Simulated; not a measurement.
# LiRh(100) (P-6m2 bulk, slab 10 Å thick): what a tunnelling microscope would see

The task: relax LiRh(100) (P-6m2 bulk, slab 10 Å thick) and compute the vacuum tail of its states by energy, as an STM tip samples it.

Method: DFT PBE, scalar-relativistic, plane waves, PAW.

**1. The starting structure**

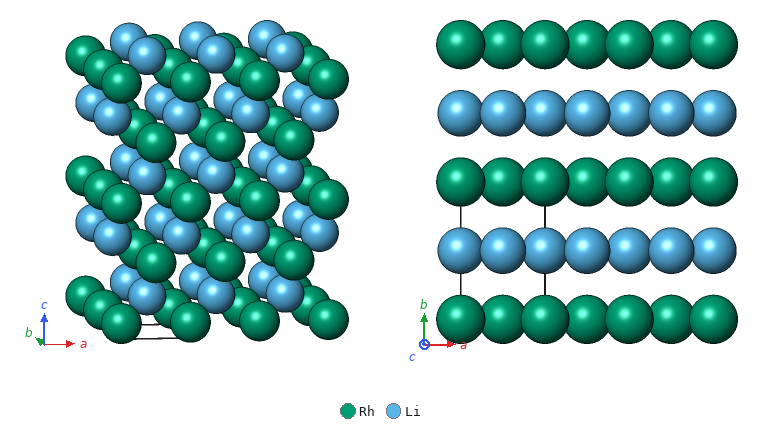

Start, viewed from the side (left, normal up) and from above (right); rhodium teal, lithium blue; 3×2 surface cells, with atoms on the cell's edges repeated; the outline under the slab is one cell, and the vacuum is left out.

Structure file:

```xyz
10
Lattice="2.6523 0.0000 0.0000 0.0000 4.3266 0.0000 0.0000 0.0000 27.9535" Properties=species:S:1:pos:R:3 pbc="T T T"
Rh    0.0000    0.0000    9.0000
Li    1.3262    2.1633    9.7657
Rh    1.3262    0.0000   11.2970
Li    0.0000    2.1633   12.0626
Rh    0.0000    0.0000   13.5939
Li    1.3262    2.1633   14.3596
Rh    1.3262    0.0000   15.8909
Li    0.0000    2.1633   16.6565
Rh    0.0000    0.0000   18.1878
Li    1.3262    2.1633   18.9535
```

Slab cut from the bulk at the bulk's listed lattice constants, lower half held.

**2. Relaxing the atoms**

Contents of input.yaml:

```yaml
crystal:
  lattice:
    - [2.65230046, 0.0, 0.0]
    - [0.0, 4.32660441, 0.0]
    - [0.0, 0.0, 27.9534914023]
  atoms:
    - { symbol: Rh, position: [1.0e-08, 0.0, 0.3219633594], spin: 1.0 }
    - { symbol: Li, position: [0.5, 0.5, 0.3493536095] }
    - { symbol: Rh, position: [0.50000001, 0.0, 0.4041341197], spin: 1.0 }
    - { symbol: Li, position: [0.0, 0.5, 0.4315243698] }
    - { symbol: Rh, position: [1.0e-08, 0.0, 0.48630487], spin: 1.0 }
    - { symbol: Li, position: [0.5, 0.5, 0.51369513] }
    - { symbol: Rh, position: [0.50000001, 0.0, 0.5684756302], spin: 1.0 }
    - { symbol: Li, position: [0.0, 0.5, 0.5958658803] }
    - { symbol: Rh, position: [1.0e-08, 0.0, 0.6506463905], spin: 1.0 }
    - { symbol: Li, position: [0.5, 0.5, 0.6780366406] }
basis:
  ecutwfc: 420.0
  fft_grid_basis: typed
kpoints:
  mp_grid: { grid: [10, 6, 1] }
hamiltonian:
  xc: pbe
scf:
  occupations: { method: gaussian, width: 0.1 }
output:
  forces: true
  eigenvalues: true
  populations: true
efield:
  axis: 3
  dipole_correction: true
  ramp_width: 0.04
magnetization:
  spin_polarized: true
relax:
  adjacent_minimum: "off"
  f_tol: 0.04
  max_steps: 40
  constraints: [{ sites: [0, 1, 2, 3, 4] }]
```

On the command line:

```sh
dft run input.yaml --threads 2 --pin off --max-ram 4423MiB --backend cpu --events-out ev --progress --plain --runs-dir out
```

The log of the run:

```text
Warning: RAYON_NUM_THREADS=2 ignored (pool sized by the plan → 2); use --threads N
Engine: dft, x86_64-unknown-linux-gnu
Pseudopotentials: kind: paw
Pseudopotential: Rh, paw, valence charge 17, recommended cutoff 420 eV (normal), Rh.paw
Pseudopotential: Li, paw, valence charge 3, recommended cutoff 420 eV (normal), Li.paw
Functional definition: PBE
  parameter kappa = 0.804
  parameter beta = 0.06672455060314922
  exchange = pbe_x(kappa = kappa, mu = beta*pi^2/3)
  correlation = pbe_c(beta = beta)
Crystal: 10 atoms, lattice volume = 320.779 Å³
Basis set: ecut = 420 eV, 6351 PW (Γ), exchange–correlation on 36×60×384 points (8 copies of the dense FFT grid, shifted against one another)
Bands: 63, of which v1, the nominal top of the filled ones, is band 50 counted from 1 (49 counted from 0)
Symmetry: 4 space group operations
k-points: 24 of 60
Non-local potential: Rh, projectors of the file, l = 0: 3, l = 1: 2, l = 2: 2, l = 3: 1
Non-local potential: Li, projectors of the file, l = 0: 3, l = 1: 2, l = 2: 1
PAW form: soft (Blöchl's): semilocal exchange-correlation on the pseudo side does not see the compensation charge
PAW one-centre angular grid: Rh, 590 points (default); XC on 64 Gauss nodes
PAW one-centre angular grid: Li, 110 points (default); XC on 64 Gauss nodes
Initial density: superposition of atomic densities (neutral atoms: chi_scale 0, normalization atom)
Starting moments: Σ|m| = 5 μB on 5 of 10 sites
Initial wavefunctions: pseudopotential atomic-orbital guess
Functional: x = pbe(κ = 0.804, μ = 0.2195149727645171), c = pbe(β = 0.06672455060314922)
SCF iter   1: F=—  HF=-33042.055557 eV  |F-HF|=—  |Δ(HF+E_count)|=         —  Δρ=3.26e-2 (↑3.26e-2 ↓2.58e-2)  dr2=2.74e1  dr2_m=2.49e-1  M=3.225 μB ∫|m|=3.574 μB  β_m=0.84  ethr=3.10e-3  p=0.000 e·Å  D=7.19e-7 V/Å  ΔV_dip=-0.00 eV  dr2_dipole=1.91e-1  V_vac-E_F(+/−)=7.65/7.65 eV  ⟨swp⟩=14.7  Hψ=17271  notcnv=0  defer=2
Mixer restart at iter 1: flushing history
efield: sawtooth ramp at fractional position 0.9800 (placed from the atoms, in the widest stretch of the axis that holds none; the zero of the levels goes with the place), width 0.0400; the density the first Hamiltonian is built on has a dipole p = 0.000 e·Å; the dipole correction subtracts the counter field D = 7.19e-7 V/Å, which shifts the + side's vacuum level by -0.00 eV against the − side's; the planar-averaged density in the ramp window peaks in size at 1.8e-6 e/Å³
preconditioner: auto → LDOS  [metal: Δε(μ)=0.009 eV  Ē_g=5.600 eV  σ=0.100 eV  W_gap=0.05  n_scr=48 (ndim 8)  ℏωp=14.7 eV  f_vac=0.523  D(μ)=8.35/eV (n_scr^D=48)]
spin=Collinear: LDOS preconditioning applied to the charge; magnetization (m = ρ↑ − ρ↓) channel mixes plain (no charge-response kernel on spin).
SCF iter   2: F=—  HF=-33038.006656 eV  |F-HF|=—  |Δ(HF+E_count)|=    4.05e0  Δρ=1.32e-2 (↑1.32e-2 ↓1.25e-2)  dr2=7.05e0  dr2_m=1.84e-2  M=2.866 μB ∫|m|=3.426 μB  β_m=0.41  ethr=3.10e-3  p=0.015 e·Å  D=8.73e-3 V/Å  ΔV_dip=-0.24 eV  dr2_dipole=8.79e-2  V_vac-E_F(+/−)=6.37/6.61 eV  ⟨swp⟩=2.1  Hψ=5092  notcnv=0  defer=204
density mixer auto → msr1: a metal under ldos (density of states about μ 1.75 of a free-electron gas's, 48 screened modes)
SCF iter   3: F=—  HF=-33037.221304 eV  |F-HF|=—  |Δ(HF+E_count)|=   7.85e-1  Δρ=5.25e-3 (↑5.25e-3 ↓4.14e-3)  dr2=4.97e-1  dr2_m=1.48e-2  M=2.611 μB ∫|m|=3.193 μB  β_m=0.57  ethr=3.10e-3  p=0.037 e·Å  D=2.07e-2 V/Å  ΔV_dip=-0.58 eV  dr2_dipole=2.68e-2  V_vac-E_F(+/−)=4.77/5.35 eV  ⟨swp⟩=2.1  Hψ=4648  notcnv=0  defer=208
SCF iter   4: F=—  HF=-33037.347829 eV  |F-HF|=—  |Δ(HF+E_count)|=   1.27e-1  Δρ=2.16e-3 (↑2.15e-3 ↓2.16e-3)  dr2=1.87e-2  dr2_m=1.09e-2  M=2.393 μB ∫|m|=2.852 μB  β_m=0.62  ethr=4.97e-4  p=0.049 e·Å  D=2.74e-2 V/Å  ΔV_dip=-0.77 eV  dr2_dipole=3.81e-3  V_vac-E_F(+/−)=3.93/4.69 eV  ⟨swp⟩=2.6  Hψ=4997  notcnv=0  defer=223
SCF iter   5: F=—  HF=-33037.436818 eV  |F-HF|=—  |Δ(HF+E_count)|=         —  Δρ=7.12e-3 (↑6.99e-3 ↓7.12e-3)  dr2=9.51e-3  dr2_m=1.41e-1  M=1.497 μB ∫|m|=1.839 μB  β_m=0.62  ethr=1.87e-5  p=0.046 e·Å  D=2.60e-2 V/Å  ΔV_dip=-0.73 eV  dr2_dipole=8.95e-5  V_vac-E_F(+/−)=3.88/4.60 eV  ⟨swp⟩=2.2  Hψ=4829  notcnv=0  defer=223
SCF iter   6: F=—  HF=-33037.437677 eV  |F-HF|=—  |Δ(HF+E_count)|=   8.59e-4  Δρ=5.13e-3 (↑5.13e-3 ↓5.01e-3)  dr2=3.60e-3  dr2_m=7.33e-2  M=1.184 μB ∫|m|=1.453 μB  β_m=0.56  ethr=9.51e-6  p=0.045 e·Å  D=2.56e-2 V/Å  ΔV_dip=-0.71 eV  dr2_dipole=1.91e-4  V_vac-E_F(+/−)=3.83/4.55 eV  ⟨swp⟩=2.1  Hψ=4957  notcnv=0  defer=223
SCF iter   7: F=—  HF=-33037.441701 eV  |F-HF|=—  |Δ(HF+E_count)|=   4.02e-3  Δρ=2.23e-3 (↑1.88e-3 ↓2.23e-3)  dr2=2.52e-3  dr2_m=1.20e-2  M=0.703 μB ∫|m|=0.869 μB  β_m=0.78  ethr=3.60e-6  p=0.044 e·Å  D=2.51e-2 V/Å  ΔV_dip=-0.70 eV  dr2_dipole=5.83e-5  V_vac-E_F(+/−)=3.82/4.52 eV  ⟨swp⟩=2.8  Hψ=5713  notcnv=0  defer=226
SCF iter   8: F=—  HF=-33037.443147 eV  |F-HF|=—  |Δ(HF+E_count)|=   1.45e-3  Δρ=9.93e-4 (↑9.93e-4 ↓7.54e-4)  dr2=1.47e-3  dr2_m=2.00e-3  M=0.388 μB ∫|m|=0.505 μB  β_m=0.89  ethr=2.52e-6  p=0.043 e·Å  D=2.45e-2 V/Å  ΔV_dip=-0.68 eV  dr2_dipole=1.21e-5  V_vac-E_F(+/−)=3.81/4.49 eV  ⟨swp⟩=2.7  Hψ=5766  notcnv=0  defer=226
SCF iter   9: F=—  HF=-33037.443247 eV  |F-HF|=—  |Δ(HF+E_count)|=   9.98e-5  Δρ=5.89e-4 (↑5.01e-4 ↓5.89e-4)  dr2=5.50e-4  dr2_m=8.01e-4  M=0.345 μB ∫|m|=0.438 μB  β_m=0.94  ethr=1.47e-6  p=0.044 e·Å  D=2.48e-2 V/Å  ΔV_dip=-0.69 eV  dr2_dipole=3.00e-6  V_vac-E_F(+/−)=3.81/4.50 eV  ⟨swp⟩=2.1  Hψ=5230  notcnv=0  defer=228
SCF iter  10: F=—  HF=-33037.443713 eV  |F-HF|=—  |Δ(HF+E_count)|=   4.66e-4  Δρ=4.29e-4 (↑3.62e-4 ↓4.29e-4)  dr2=1.64e-3  dr2_m=2.51e-4  M=0.250 μB ∫|m|=0.315 μB  β_m=0.78  ethr=5.50e-7  p=0.044 e·Å  D=2.46e-2 V/Å  ΔV_dip=-0.69 eV  dr2_dipole=1.70e-4  V_vac-E_F(+/−)=3.81/4.50 eV  ⟨swp⟩=2.8  Hψ=5768  notcnv=0  defer=228
SCF iter  11: F=—  HF=-33037.443409 eV  |F-HF|=—  |Δ(HF+E_count)|=   3.04e-4  Δρ=2.44e-4 (↑2.44e-4 ↓1.98e-4)  dr2=5.92e-5  dr2_m=1.38e-4  M=0.185 μB ∫|m|=0.235 μB  β_m=0.89  ethr=5.50e-7  p=0.044 e·Å  D=2.49e-2 V/Å  ΔV_dip=-0.70 eV  dr2_dipole=6.09e-6  V_vac-E_F(+/−)=3.80/4.50 eV  ⟨swp⟩=2.0  Hψ=5212  notcnv=0  defer=227
SCF iter  12: F=—  HF=-33037.443475 eV  |F-HF|=—  |Δ(HF+E_count)|=   6.60e-5  Δρ=1.60e-4 (↑1.60e-4 ↓1.26e-4)  dr2=9.44e-5  dr2_m=5.41e-5  M=0.113 μB ∫|m|=0.145 μB  β_m=0.95  ethr=5.92e-8  p=0.044 e·Å  D=2.49e-2 V/Å  ΔV_dip=-0.70 eV  dr2_dipole=2.74e-5  V_vac-E_F(+/−)=3.81/4.51 eV  ⟨swp⟩=3.0  Hψ=6161  notcnv=0  defer=228
SCF iter  13: F=—  HF=-33037.443495 eV  |F-HF|=—  |Δ(HF+E_count)|=   2.01e-5  Δρ=1.04e-4 (↑1.04e-4 ↓8.83e-5)  dr2=3.02e-5  dr2_m=2.32e-5  M=0.062 μB ∫|m|=0.082 μB  β_m=0.90  ethr=5.92e-8  p=0.044 e·Å  D=2.49e-2 V/Å  ΔV_dip=-0.70 eV  dr2_dipole=3.07e-6  V_vac-E_F(+/−)=3.81/4.50 eV  ⟨swp⟩=2.1  Hψ=5397  notcnv=0  defer=228
SCF iter  14: F=—  HF=-33037.443512 eV  |F-HF|=—  |Δ(HF+E_count)|=   1.67e-5  Δρ=6.00e-5 (↑6.00e-5 ↓4.57e-5)  dr2=3.63e-5  dr2_m=3.74e-6  M=0.012 μB ∫|m|=0.017 μB  β_m=0.76  ethr=3.02e-8  p=0.044 e·Å  D=2.50e-2 V/Å  ΔV_dip=-0.70 eV  dr2_dipole=3.78e-8  V_vac-E_F(+/−)=3.81/4.51 eV  ⟨swp⟩=3.0  Hψ=5901  notcnv=0  defer=229
SCF iter  15: F=—  HF=-33037.443506 eV  |F-HF|=—  |Δ(HF+E_count)|=   6.02e-6  Δρ=2.78e-5 (↑2.78e-5 ↓2.32e-5)  dr2=2.47e-6  dr2_m=1.62e-6  M=0.008 μB ∫|m|=0.012 μB  β_m=0.81  ethr=3.02e-8  p=0.044 e·Å  D=2.49e-2 V/Å  ΔV_dip=-0.70 eV  dr2_dipole=2.26e-9  V_vac-E_F(+/−)=3.81/4.50 eV  ⟨swp⟩=2.0  Hψ=4644  notcnv=0  defer=227
SCF iter  16: F=—  HF=-33037.443506 eV  |F-HF|=—  |Δ(HF+E_count)|=   3.54e-7  Δρ=1.93e-5 (↑1.81e-5 ↓1.93e-5)  dr2=5.90e-7  dr2_m=9.60e-7  M=0.003 μB ∫|m|=0.007 μB  β_m=0.91  ethr=2.47e-9  p=0.044 e·Å  D=2.49e-2 V/Å  ΔV_dip=-0.70 eV  dr2_dipole=6.26e-8  V_vac-E_F(+/−)=3.81/4.50 eV  ⟨swp⟩=2.8  Hψ=5685  notcnv=0  defer=227
SCF iter  17: F=—  HF=-33037.443506 eV  |F-HF|=—  |Δ(HF+E_count)|=   2.45e-7  Δρ=1.27e-5 (↑1.22e-5 ↓1.27e-5)  dr2=9.84e-7  dr2_m=3.42e-7  M=0.000 μB ∫|m|=0.004 μB  β_m=0.92  ethr=5.90e-10  p=0.044 e·Å  D=2.49e-2 V/Å  ΔV_dip=-0.70 eV  dr2_dipole=2.03e-8  V_vac-E_F(+/−)=3.81/4.50 eV  ⟨swp⟩=2.6  Hψ=5614  notcnv=0  defer=227
SCF iter  18: F=-33037.443506 eV  HF=-33037.443506 eV  |F-HF|=3.48e-7  |Δ(HF+E_count)|=   1.01e-8  Δρ=5.50e-6 (↑4.31e-6 ↓5.50e-6)  dr2=4.36e-7  dr2_m=1.68e-8  M=-0.001 μB ∫|m|=0.003 μB  ethr=5.90e-10  p=0.044 e·Å  D=2.49e-2 V/Å  ΔV_dip=-0.70 eV  dr2_dipole=2.44e-8  V_vac-E_F(+/−)=3.81/4.50 eV  ⟨swp⟩=13.4  Hψ=13705  notcnv=0
WARN: the starting moments were not kept: the SCF closed with an absolute magnetisation of 2.8e-3 μB, where they sum to 5 μB in size (5 sites). That is at most 0.1 of that sum. Measured as dr2_m measures the in/out step, that magnetisation stands 1.1e-6 eV from none, at or under the dr2_threshold of 4.0e-5 eV: it is no larger than a step whose dr2_m would equal this threshold. The system may hold no moment; this SCF shows only that its start led to no more than that. To try another start: raise the starting moments (crystal.atoms[].spin, magnetization.per_species, magnetization.initial_magnetization, or on a non-collinear deck that types none of these the spinor_matrix: blocks that start its atoms; where the total moment is fixed, keep their sum and leave initial_magnetization as it is; typed ones take the place of any that the run laid by itself, positive ones on a crystal's lanthanoids without a Hubbard term where scf.initial_density.shell_occupations: [] is typed) or, if the notice of its spin-set hold's release reads "site moments contracting" or "site moments show no strong build", lengthen the hold (scf.mixing.spin_hold: { on: { confirm: 4 } }). Each may lead to a state that holds a moment. A second SCF, from the converged charge density, with the starting moments and any scf.initial_density.shell_occupations laid on it anew, would have followed, and was not run: the deck does not ask for one (magnetization.retry_lost_moments is false, the default). To let it run, set magnetization.retry_lost_moments: true and run the deck again, where that key's refused combinations let it; where memory then withholds it, that run's warning says so.
SCF 1 converged in 18 iterations: F = -33037.443506 eV  dr2 = 4.36e-7
relax step   1: F+E_penalty+E_count = -33037.44350597 eV  Δ(F+E_penalty+E_count) = +0.000e0 eV  max|allowed force component| = 3.152e-1 eV/Å  Δτ_max = 0.0000 Å  (18 SCF iters, dr2 threshold 4.00e-5 eV, accepted)
[... 21 lines left out ...]
relax step   2: F+E_penalty+E_count = -33037.47442013 eV  Δ(F+E_penalty+E_count) = -3.091e-2 eV  max|allowed force component| = 1.169e-1 eV/Å  Δτ_max = 0.1936 Å  (9 SCF iters, dr2 threshold 6.21e-6 eV, accepted)
[... 20 lines left out ...]
relax step   3: F+E_penalty+E_count = -33037.47757742 eV  Δ(F+E_penalty+E_count) = -3.157e-3 eV  max|allowed force component| = 3.847e-2 eV/Å  Δτ_max = 0.0364 Å  (11 SCF iters, accepted)
SCF converged after 11 iterations
Magnetization: -0.0003 μB (49.9999 up, 50.0001 down)
Absolute magnetization: 0.0003 μB (∫|ρ↑−ρ↓|, with the PAW one-centre terms)
Spin contamination: 0.0000 ħ² per cell (⟨S²⟩ above its minimum at these occupations)
Per-site moments (μB) at R_I (Å): [(-9.039461843445953e-5, 1.093302093221767), (2.844918941097309e-6, 1.093302093221767), (-7.751800242789263e-5, 1.0933020932217665), (2.5961410018417326e-6, 1.0933020676259406), (-7.859001178729951e-5, 1.0914936615687902), (1.5445401427685095e-6, 1.0870995028392159), (-6.335644818947496e-6, 1.0870995028392159), (3.6530712771368777e-7, 1.0756141225227693), (-1.6916797296933917e-5, 1.0756141225227693), (5.207219337251385e-8, 1.0940739397500001)]
Free energy (F): -33037.477577 eV
Harris-Foulkes:  -33037.477577 eV  (|F-HF|=5.22e-9)
Internal energy: -33037.426069 eV  (E = F + TS)
E sigma→0 (E₀):  -33037.451823 eV
Entropy (-TS):   -0.051508 eV (-5.151 meV/atom)
Fermi energy:    2.746240 eV
Dipole field:    D = 0.033569 V/Å  (p = 0.059509 e·Å, saw-weighted, corrected)
Work function:   Φ+ = 3.5579 eV   Φ− = 4.4963 eV
Levels:          The Fermi level and band energies are counted from a zero that moves with the ramp; work functions are not
--- Per-component energies (eV) ---
  E_band       = -2429.492138
  E_kinetic    = 2978.465367
  E_local      = -141873.016067  (includes V_loc(G=0)·N_el)
  E_nonlocal   = 1618.476347
  E_hartree    = 68864.568840
  E_xc         = -1159.611577
  E_vxc        = -1456.768173  (∫ρ·V_xc dr)
  E_paw        = -18044.464100  (= ΣΔE_a)
  E_vpaw       = -1426.681821  (= ΣTr[D̂ρ^β])
  E_aug_tail   = 0.004552  (compensation charges beyond the density's cutoff)
  E_efield     = 0.000999  (sawtooth field / dipole correction)
  E_vefield    = 0.888117  (∫n·V_field dr)
  E_ewald      = 54578.149570
  E_smearing   = -0.051508  (= −TS)
  E_closure    = 0.000000  (closes the sum)
  Σ components = -33037.477577   (vs F -33037.477577, Δ=0.00e0)
--- Forces (eV/Å), atoms counted from 1 ---
  atom   1  Rh     0.00000000    -0.00000000     0.72513480
  atom   2  Li     0.00000000     0.00000000    -0.45257587
  atom   3  Rh     0.00000000     0.00000000    -0.32914988
  atom   4  Li    -0.00000000     0.00000000     0.00419596
  atom   5  Rh     0.00000000    -0.00000000     0.03207551
  atom   6  Li    -0.00000000     0.00000000     0.01837723
  atom   7  Rh     0.00000000     0.00000000    -0.03846657
  atom   8  Li     0.00000000     0.00000000     0.02524562
  atom   9  Rh    -0.00000000    -0.00000000     0.00825540
  atom  10  Li     0.00000000     0.00000000     0.00691596
  max |Σ_I F_I| component: 8.17e-6 eV/Å
--- Band table (eV; the first three rows and the last of 48) ---
  k-point 0 ↑: bands = ["-75.2545", "-75.2124", "-75.1615", "-74.8979", "-74.7623", "-43.5208", "-43.3177", "-43.1578", "-43.0758", "-43.0456", "-42.9846", "-42.9234", "-42.8795", "-42.8197", "-42.7949", "-42.7582", "-42.7283", "-42.7052", "-42.6484", "-42.6273", "-42.4052", "-42.3955", "-42.3677", "-42.3504", "-42.2645", "-2.8112", "-2.0548", "-1.9164", "-1.5735", "-1.3745", "-0.6613", "-0.5903", "-0.3412", "-0.1339", "-0.0657", "0.4126", "0.5096", "0.5935", "0.7051", "0.9036", "0.9277", "1.0693", "1.5877", "1.6569", "2.0545", "2.4285", "2.5253", "2.6149", "2.6420", "2.8181", "3.0162", "3.0986", "3.1475", "3.4457", "4.0758", "4.1847", "4.2915", "5.6398", "5.9436", "6.9109", "7.1438", "7.1564", "8.0685"]
[... 3 lines left out ...]
--- Relaxed structure (3 steps of the walk, 3 accepted, 0 SCFs on fresh bases) ---
  F+E_penalty+E_count = -33037.47757742 eV   max|allowed force component| = 3.847e-2 eV/Å
  atoms:
    - { symbol: Rh, position: [0.0, 0.0, 0.3219633593999999] }
    - { symbol: Li, position: [0.49999999999999994, 0.5000000000000001, 0.34935360949999994] }
    - { symbol: Rh, position: [0.49999999999999994, 0.0, 0.40413411969999996] }
    - { symbol: Li, position: [0.0, 0.5000000000000001, 0.4315243697999999] }
    - { symbol: Rh, position: [0.0, 0.0, 0.48630486999999994] }
    - { symbol: Li, position: [0.49999999999999994, 0.5000000000000001, 0.51437303181856] }
    - { symbol: Rh, position: [0.49999999999999994, 4.4513659255185665e-35, 0.5682171359888888] }
    - { symbol: Li, position: [1.5793450599643746e-33, 0.5000000000000001, 0.5979789912169137] }
    - { symbol: Rh, position: [3.830365605200954e-33, -8.902731851037133e-34, 0.6500593821672027] }
    - { symbol: Li, position: [0.49999999999999994, 0.5000000000000001, 0.6848199625104311] }
--- Löwdin populations: 10 sites ---
  site symbol       q [e]    m [muB]
     0     Rh     17.2719    -0.0001
     1     Li      2.4872     0.0000
     2     Rh     17.2621    -0.0001
     3     Li      2.5248     0.0000
     4     Rh     17.3009    -0.0001
     5     Li      2.5142     0.0000
     6     Rh     17.3024    -0.0000
     7     Li      2.5461     0.0000
     8     Rh     17.4919    -0.0000
     9     Li      2.4856     0.0000
  spilling = 0.008130 (of n_electrons = 100.000000)
```

Run time: 3 min. Hardware: 2 threads of Intel Xeon Platinum 8488C (Sapphire Rapids), shared host; peak memory 1.1 GiB.

The steps of the relaxation:

| step | energy from step 1 (eV/cell) | largest force component (eV/Å) |
| --- | --- | --- |
| 1 | 0.0000 | 0.3152 |
| 2 | -0.0309 | 0.1169 |
| 3 | -0.0341 | 0.0385 |

Step 1 is the start.

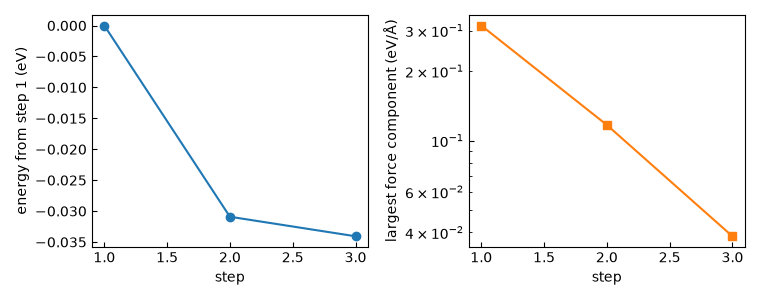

Energy and largest force along the relaxation.

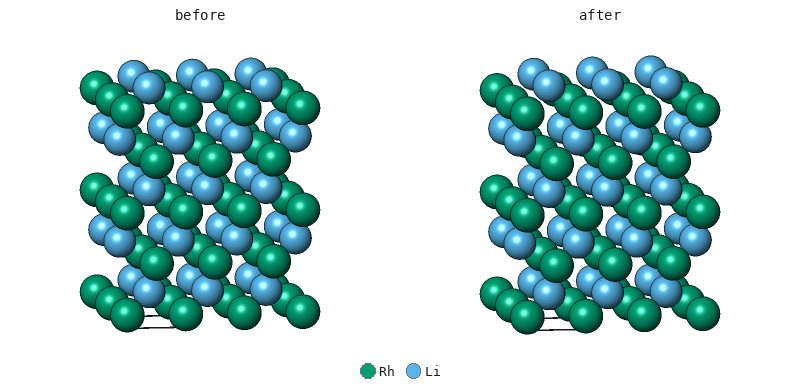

Before and after, at one scale.

A dipole layer in the vacuum cancels the field that periodic copies would set up if the slab's two faces differ.

Atoms 1, 2, 3, 4, 5, counted from 1, stay fixed.

This gives work function 3.56 eV (top face), 4.50 eV (bottom face); dipole along +c 0.060 e·Å per cell.

(Continued in part 2 of 2.)
